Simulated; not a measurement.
# Molecular dynamics of CH8InNSi (part 1 of 2)

CH8InNSi, computed with RKS PBE/def2-SVP.

The geometry comes from this level: PBE0-D4/def2-TZVP. Figures and captions count atoms from 1; the log counts them from 0 in places.

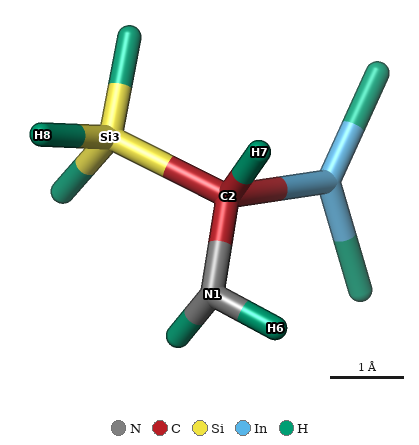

**Figure 1.** The input geometry (stick view, seen at a tilt; atoms are numbered from 1 in the order of the input). Sticks mark near contacts. Bond lengths as drawn: C–H 1.10 Å, C–In 2.20 Å, C–N 1.46 Å, C–Si 1.87 Å, H–In 1.73 to 1.74 Å, H–N 1.01 Å and H–Si 1.49 Å.

## The input
```yaml
crystal:
  periodic: [false, false, false]
  atoms:
    - {symbol: N, position_ang: [-1.258664, 1.179341, 0.039517]}
    - {symbol: C, position_ang: [0.067027, 0.576133, -0.099189]}
    - {symbol: Si, position_ang: [0.094109, -0.645182, -1.514397]}
    - {symbol: In, position_ang: [0.915760, -0.361124, 1.703021]}
    - {symbol: H, position_ang: [-1.964745, 0.475982, 0.217712]}
    - {symbol: H, position_ang: [-1.301853, 1.831866, 0.812103]}
    - {symbol: H, position_ang: [0.784564, 1.357270, -0.381153]}
    - {symbol: H, position_ang: [-0.322204, -0.049540, -2.814163]}
    - {symbol: H, position_ang: [-0.837668, -1.773157, -1.215373]}
    - {symbol: H, position_ang: [1.467502, -1.208242, -1.642533]}
    - {symbol: H, position_ang: [2.572711, -0.821068, 1.888893]}
    - {symbol: H, position_ang: [-0.216540, -0.562271, 3.005584]}
basis:
  gaussian: {orbitals: def2-SVP}
hamiltonian: {xc: {name: PBE}}
md: {timestep: 1 fs, n_steps: 20, ensemble: nve, temperature: 300, initial_velocities: maxwell_boltzmann, seed: 101}
```

Run on 4 threads of Arm Neoverse V2, 23 GiB of memory available, shared host.

Launch command:
```bash
dft run in.yaml --threads 4 --pin off --events-out ev --progress --plain --max-ram 10444MiB
```

## Log
```
Functional definition: PBE
  name "PBE"
  cite "Perdew, Burke & Ernzerhof, Phys. Rev. Lett. 77, 3865 (1996) doi:10.1103/PhysRevLett.77.3865"
  parent pbe
  parameter kappa = 0.804
  parameter beta = 0.06672455060314922
  exchange = pbe_x(kappa = kappa, mu = beta*pi^2/3)
  correlation = pbe_c(beta = beta)
1306 factors; their error is unknown
mean field evaluation 1: about -15684.1268 eV, gradient 6.6e1 eV
mean field evaluation 2: about -15603.2810 eV, gradient 1.5e2 eV
mean field evaluation 4: about -15694.6551 eV, gradient 1.3e1 eV
mean field evaluation 8: about -15695.0721 eV, gradient 2.4e-1 eV
mean field evaluation 16: about -15695.0068 eV, gradient 2.5e-4 eV
mean field -15695.00675325 eV, -576.7808597242 hartree, gradient 2.2e-5 eV, S^2 0.000000; 0 other end points of the search recorded, 0 dependent functions left out
the calculation of the forces begins
reference -15695.00680631 eV, -576.7808616744 hartree; 28, 28 occupied and 84, 84 virtual orbitals, 1306 factors
md step     0: t =     0.00 fs  T =   300.0 K  F+E_penalty+E_count = -15695.00675325 eV  E_kin = 0.387780 eV  conserved = -15694.61897325 eV  (28 SCF iters)
these checks for a lower state are left out or cut short: starts, cluster_reference, orbital_swaps, neighbouring_geometries, increment
1306 factors; their error is unknown
mean field -15694.99424410 eV, -576.7804000216 hartree, gradient 1.4e-5 eV, S^2 0.000000; 0 other end points of the search recorded, 0 dependent functions left out
[... from here on the field's lines of each further geometry are left out, up to the last ...]
md step     1: t =     1.00 fs  T =   290.1 K  F+E_penalty+E_count = -15694.99424410 eV  E_kin = 0.374939 eV  conserved = -15694.61930494 eV  (29 SCF iters)
md step     2: t =     2.00 fs  T =   252.9 K  F+E_penalty+E_count = -15694.94481576 eV  E_kin = 0.326879 eV  conserved = -15694.61793702 eV  (30 SCF iters)
md step     3: t =     3.00 fs  T =   204.0 K  F+E_penalty+E_count = -15694.87945121 eV  E_kin = 0.263712 eV  conserved = -15694.61573969 eV  (29 SCF iters)
md step     4: t =     4.00 fs  T =   167.9 K  F+E_penalty+E_count = -15694.83169075 eV  E_kin = 0.217075 eV  conserved = -15694.61461550 eV  (29 SCF iters)
md step     5: t =     5.00 fs  T =   157.6 K  F+E_penalty+E_count = -15694.81908648 eV  E_kin = 0.203672 eV  conserved = -15694.61541495 eV  (30 SCF iters)
md step     6: t =     6.00 fs  T =   164.3 K  F+E_penalty+E_count = -15694.82963326 eV  E_kin = 0.212345 eV  conserved = -15694.61728862 eV  (30 SCF iters)
md step     7: t =     7.00 fs  T =   167.4 K  F+E_penalty+E_count = -15694.83480572 eV  E_kin = 0.216414 eV  conserved = -15694.61839176 eV  (30 SCF iters)
md step     8: t =     8.00 fs  T =   154.9 K  F+E_penalty+E_count = -15694.81787577 eV  E_kin = 0.200208 eV  conserved = -15694.61766750 eV  (30 SCF iters)
md step     9: t =     9.00 fs  T =   133.5 K  F+E_penalty+E_count = -15694.78904225 eV  E_kin = 0.172578 eV  conserved = -15694.61646449 eV  (31 SCF iters)
md step    10: t =    10.00 fs  T =   115.7 K  F+E_penalty+E_count = -15694.76604037 eV  E_kin = 0.149497 eV  conserved = -15694.61654298 eV  (30 SCF iters)
md step    11: t =    11.00 fs  T =   102.9 K  F+E_penalty+E_count = -15694.74989367 eV  E_kin = 0.133004 eV  conserved = -15694.61688952 eV  (31 SCF iters)
md step    12: t =    12.00 fs  T =    94.0 K  F+E_penalty+E_count = -15694.73752119 eV  E_kin = 0.121453 eV  conserved = -15694.61606824 eV  (31 SCF iters)
md step    13: t =    13.00 fs  T =    96.8 K  F+E_penalty+E_count = -15694.74051043 eV  E_kin = 0.125163 eV  conserved = -15694.61534706 eV  (31 SCF iters)
md step    14: t =    14.00 fs  T =   117.8 K  F+E_penalty+E_count = -15694.76859342 eV  E_kin = 0.152307 eV  conserved = -15694.61628662 eV  (30 SCF iters)
md step    15: t =    15.00 fs  T =   146.7 K  F+E_penalty+E_count = -15694.80775523 eV  E_kin = 0.189582 eV  conserved = -15694.61817288 eV  (30 SCF iters)
md step    16: t =    16.00 fs  T =   163.0 K  F+E_penalty+E_count = -15694.82969522 eV  E_kin = 0.210637 eV  conserved = -15694.61905839 eV  (30 SCF iters)
md step    17: t =    17.00 fs  T =   156.9 K  F+E_penalty+E_count = -15694.82068654 eV  E_kin = 0.202800 eV  conserved = -15694.61788627 eV  (30 SCF iters)
md step    18: t =    18.00 fs  T =   140.5 K  F+E_penalty+E_count = -15694.79748264 eV  E_kin = 0.181642 eV  conserved = -15694.61584026 eV  (29 SCF iters)
md step    19: t =    19.00 fs  T =   134.9 K  F+E_penalty+E_count = -15694.78968887 eV  E_kin = 0.174395 eV  conserved = -15694.61529375 eV  (30 SCF iters)
the calculation of the forces begins
reference -15694.80617744 eV, -576.7734886991 hartree; 28, 28 occupied and 84, 84 virtual orbitals, 1306 factors
1306 factors; their error is unknown
mean field evaluation 192: about -15694.8060 eV, gradient 2.6e-1 eV
mean field -15694.80612377 eV, -576.7734867268 hartree, gradient 2.2e-5 eV, S^2 0.000000; 1 other end points of the search recorded, 0 dependent functions left out
the calculation of the forces begins
reference -15694.80617744 eV, -576.7734886991 hartree; 28, 28 occupied and 84, 84 virtual orbitals, 1306 factors
md step    20: t =    20.00 fs  T =   146.8 K  F+E_penalty+E_count = -15694.80612377 eV  E_kin = 0.189790 eV  conserved = -15694.61633379 eV  (29 SCF iters)
```

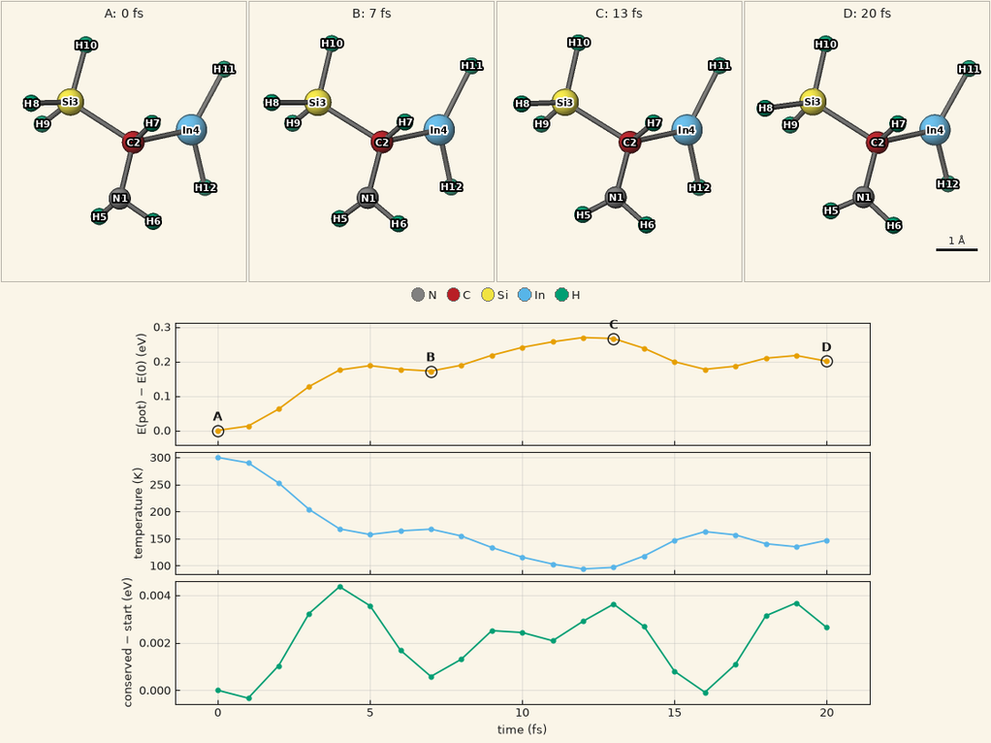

**Figure 2.** Frames of the molecular dynamics (ball-and-stick, seen at a tilt) above the curves, on which the letters mark them. The trajectory kept here has 21 frames over 20 fs. The temperature starts at 300 K, ranges from 94 to 300 K and averages 129 K over the second half. The potential energy ends 0.201 eV above its first value. The conserved quantity stays within 0.0047 eV. After an unweighted best fit of the last frame on the first, the root-mean-square displacement is 0.17 Å, and H5 has moved furthest (0.41 Å).

```
Total energy: -15694.80617744 eV, -576.7734886991 hartree
Atom 0 at    -1.227763     1.188469     0.026840 Å, force    -0.258904     0.679958    -0.369031 eV/Å
Atom 1 at     0.065212     0.594193    -0.082787 Å, force     0.069233    -0.244592    -0.524930 eV/Å
Atom 2 at     0.083946    -0.650042    -1.532425 Å, force    -0.561616     0.943950    -0.740321 eV/Å
Atom 3 at     0.916495    -0.363854     1.711811 Å, force     0.139549    -0.157554    -0.051698 eV/Å
Atom 4 at    -1.971084     0.548156    -0.194854 Å, force    -0.803322    -0.325721     0.197760 eV/Å
Atom 5 at    -1.437774     1.774962     0.834536 Å, force    -0.004616    -0.148981     0.192329 eV/Å
Atom 6 at     0.795965     1.377699    -0.319576 Å, force     0.609153     0.324152    -0.158007 eV/Å
Atom 7 at    -0.561515    -0.141198    -2.913432 Å, force     0.584633    -0.242549     1.123193 eV/Å
Atom 8 at    -0.795214    -1.751546    -1.096663 Å, force    -0.353220    -0.575420     0.072824 eV/Å
Atom 9 at     1.451269    -1.158597    -1.768034 Å, force     0.434139    -0.160356    -0.093106 eV/Å
Atom 10 at     2.636991    -0.576271     1.776471 Å, force     0.292603    -0.058910     0.140400 eV/Å
Atom 11 at    -0.145161    -0.717990     3.034416 Å, force    -0.147632    -0.033977     0.210586 eV/Å
Dipole moment:    -0.150316     0.131903     0.133081 e Å
```

## Trajectory as extended XYZ (Å, eV, eV/Å), 17 of the 21 frames kept, from step=0 to step=20
```
12
Properties=species:S:1:pos:R:3:forces:R:3 step=0 time_fs=0.0 energy=-15695.00675 temperature=300.0
N    -1.2587    1.1793    0.0395    0.3330   0.0998  -0.5929
C     0.0670    0.5761   -0.0992   -0.4961   0.0786   0.1029
Si    0.0941   -0.6452   -1.5144    0.0643  -0.1046  -0.0747
In    0.9158   -0.3611    1.7030    0.1007  -0.0831   0.0858
H    -1.9647    0.4760    0.2177   -0.4634  -0.4390   0.1487
H    -1.3019    1.8319    0.8121   -0.0513   0.4250   0.4832
H     0.7846    1.3573   -0.3812    0.4055   0.3523  -0.1256
H    -0.3222   -0.0495   -2.8142   -0.1008   0.1359  -0.2949
H    -0.8377   -1.7732   -1.2154   -0.2022  -0.2275   0.0405
H     1.4675   -1.2082   -1.6425    0.2874  -0.1275  -0.0516
H     2.5727   -0.8211    1.8889    0.2976  -0.0816   0.0730
H    -0.2165   -0.5623    3.0056   -0.1747  -0.0283   0.2056
12
Properties=species:S:1:pos:R:3:forces:R:3 step=1 time_fs=1.0 energy=-15694.99424 temperature=290.1
N    -1.2557    1.1760    0.0400    0.2045   0.4396  -0.2600
C     0.0702    0.5738   -0.0951   -0.3643   0.3382  -0.0374
Si    0.0930   -0.6446   -1.5143   -0.0709   0.3763  -0.5791
In    0.9155   -0.3609    1.7032    0.1820  -0.1456   0.0488
H    -1.9938    0.4925    0.1854   -0.2281  -0.3752   0.1156
H    -1.3160    1.8436    0.8120    0.0004   0.0917   0.1417
H     0.8068    1.3608   -0.3636    0.0641   0.0819  -0.0599
H    -0.3393   -0.0585   -2.8540    0.0558  -0.0592   0.2423
H    -0.8159   -1.7661   -1.2063   -0.4296  -0.4483   0.0978
H     1.4511   -1.2085   -1.6464    0.5322  -0.1963  -0.0789
H     2.5791   -0.8107    1.8720    0.2808  -0.0675   0.0820
H    -0.2121   -0.5715    2.9961   -0.2269  -0.0355   0.2871
12
Properties=species:S:1:pos:R:3:forces:R:3 step=2 time_fs=2.0 energy=-15694.94482 temperature=252.9
N    -1.2527    1.1729    0.0402   -0.1657   0.6367   0.1233
C     0.0731    0.5718   -0.0911   -0.2055   0.5907  -0.1735
Si    0.0919   -0.6439   -1.5144   -0.1581   0.6971  -0.9740
In    0.9153   -0.3607    1.7034    0.2716  -0.2182   0.0413
H    -2.0250    0.5054    0.1542    0.2151  -0.1335   0.0641
H    -1.3302    1.8563    0.8133    0.0681  -0.2769  -0.2231
H     0.8297    1.3651   -0.3466   -0.2840  -0.1888  -0.0049
H    -0.3558   -0.0680   -2.8915    0.1835  -0.1998   0.6798
H    -0.7983   -1.7633   -1.1963   -0.5884  -0.5930   0.1374
H     1.4397   -1.2106   -1.6511    0.6867  -0.2303  -0.0981
H     2.5882   -0.8009    1.8558    0.2308  -0.0452   0.0886
H    -0.2098   -0.5810    2.9894   -0.2541  -0.0388   0.3394
12
Properties=species:S:1:pos:R:3:forces:R:3 step=4 time_fs=4.0 energy=-15694.83169 temperature=167.9
N    -1.2471    1.1681    0.0412   -0.8643   0.6938   0.4037
C     0.0785    0.5693   -0.0836   -0.0993   0.8136  -0.3625
Si    0.0894   -0.6418   -1.5158   -0.1621   0.6528  -1.3163
In    0.9150   -0.3603    1.7037    0.4232  -0.3803   0.1267
H    -2.0768    0.5297    0.0933    1.0138   0.2455   0.0329
H    -1.3559    1.8711    0.8071    0.1885  -0.6083  -0.5044
H     0.8647    1.3666   -0.3126   -0.6921  -0.4378  -0.0049
H    -0.3828   -0.0935   -2.9441    0.3229  -0.3040   1.1692
H    -0.7805   -1.7750   -1.1723   -0.5816  -0.5059   0.1120
H     1.4370   -1.2213   -1.6633    0.6038  -0.1490  -0.0920
H     2.6122   -0.7825    1.8261    0.0621   0.0099   0.1003
H    -0.2125   -0.6011    2.9858   -0.2148  -0.0302   0.3354
12
Properties=species:S:1:pos:R:3:forces:R:3 step=5 time_fs=5.0 energy=-15694.81909 temperature=157.6
N    -1.2452    1.1664    0.0421   -0.8924   0.6175   0.2262
C     0.0811    0.5690   -0.0803   -0.2137   0.7458  -0.4143
Si    0.0881   -0.6403   -1.5171   -0.0904   0.3284  -1.2692
In    0.9149   -0.3601    1.7039    0.4660  -0.4620   0.2127
H    -2.0897    0.5448    0.0634    1.1011   0.2076   0.0477
H    -1.3662    1.8701    0.7970    0.2088  -0.4702  -0.3390
H     0.8730    1.3613   -0.2956   -0.6883  -0.3670  -0.0615
H    -0.3919   -0.1105   -2.9544    0.3354  -0.2804   1.2274
H    -0.7802   -1.7886   -1.1586   -0.4332  -0.2913   0.0461
H     1.4448   -1.2292   -1.6708    0.3939  -0.0456  -0.0661
H     2.6255   -0.7732    1.8127   -0.0352   0.0355   0.1075
H    -0.2171   -0.6117    2.9889   -0.1519  -0.0182   0.2825
```

Run time: the run behind this (12 atoms in its input) needed 24 s of wall time on 4 threads of Arm Neoverse V2. The machine was shared, so the time is rough. The program was a development build.
